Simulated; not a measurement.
# Ti3AlC: the cost of one run

Computed with an electronic-structure code (DFT PBE, scalar-relativistic, plane waves, PAW, unless a step's input says otherwise).

3 further runs of the same task are left out: 3 set aside as unsound or not needed.

### Step 1. The system as given

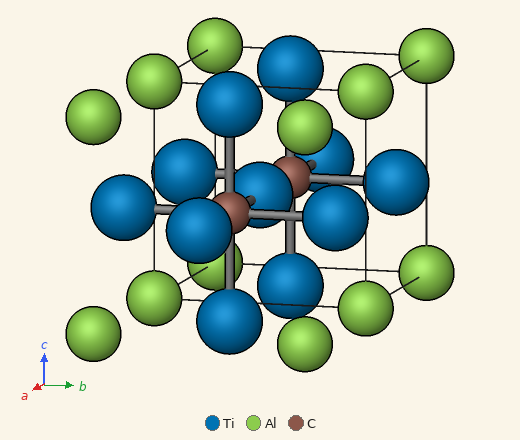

Start, viewed slightly off an axis; titanium blue, aluminium green, carbon brown. 2×1×1 cells are drawn. Atoms on the faces are drawn again on the opposite ones.

Coordinates:

```cif
data_structure
_symmetry_space_group_name_H-M 'P 1'
_symmetry_Int_Tables_number 1
_cell_length_a 4.1789
_cell_length_b 4.1789
_cell_length_c 4.1789
_cell_angle_alpha 90.000
_cell_angle_beta 90.000
_cell_angle_gamma 90.000
_cell_volume 72.98
loop_
_atom_site_label
_atom_site_type_symbol
_atom_site_fract_x
_atom_site_fract_y
_atom_site_fract_z
_atom_site_occupancy
Ti1 Ti 0.50000 0.50000 0.00000 1
Ti2 Ti 0.50000 0.00000 0.50000 1
Ti3 Ti 0.00000 0.50000 0.50000 1
Al1 Al 0.00000 0.00000 0.00000 1
C1 C 0.50000 0.50000 0.50000 1
```

It goes back to an entry of the Materials Project, which need not be the stable form.

This cell was relaxed beforehand with the same method: volume 14.60 Å³/atom, gap on the mesh none (metal).

The unstrained cell was computed beforehand with the same settings: E(σ→0) = -8290.4654 eV for 5 atoms, gap none (metal).

### Step 2. The cell strained by -1.0 %

The input, input.yaml:

```yaml
crystal:
  lattice:
    - [4.1788797226, 0.0, 0.0]
    - [0.0, 4.1788797226, 0.0]
    - [0.0, 0.0, 4.1370909254]
  atoms:
    - { symbol: Ti, position: [0.5, 0.5, 0.0] }
    - { symbol: Ti, position: [0.5, 0.0, 0.5] }
    - { symbol: Ti, position: [0.0, 0.5, 0.5] }
    - { symbol: Al, position: [0.0, 0.0, 0.0] }
    - { symbol: C, position: [0.5, 0.5, 0.5] }
basis:
  ecutwfc: 420
kpoints:
  mp_grid: { grid: [8, 8, 8] }
hamiltonian:
  xc: pbe
scf:
  occupations: { method: gaussian, width: 0.1 }
output:
  forces: true
  stress: true
  eigenvalues: true
```

The run is started by

```sh
> dft run input.yaml --threads 1 --pin off --max-ram 2560MiB --backend cpu --events-out ev --progress --plain --runs-dir out
```

**Question.** How long does this run take on 1 thread of Arm Neoverse V1, shared host, and how much memory does it need?

About 8.7 s, with a peak of 0.39 GiB.
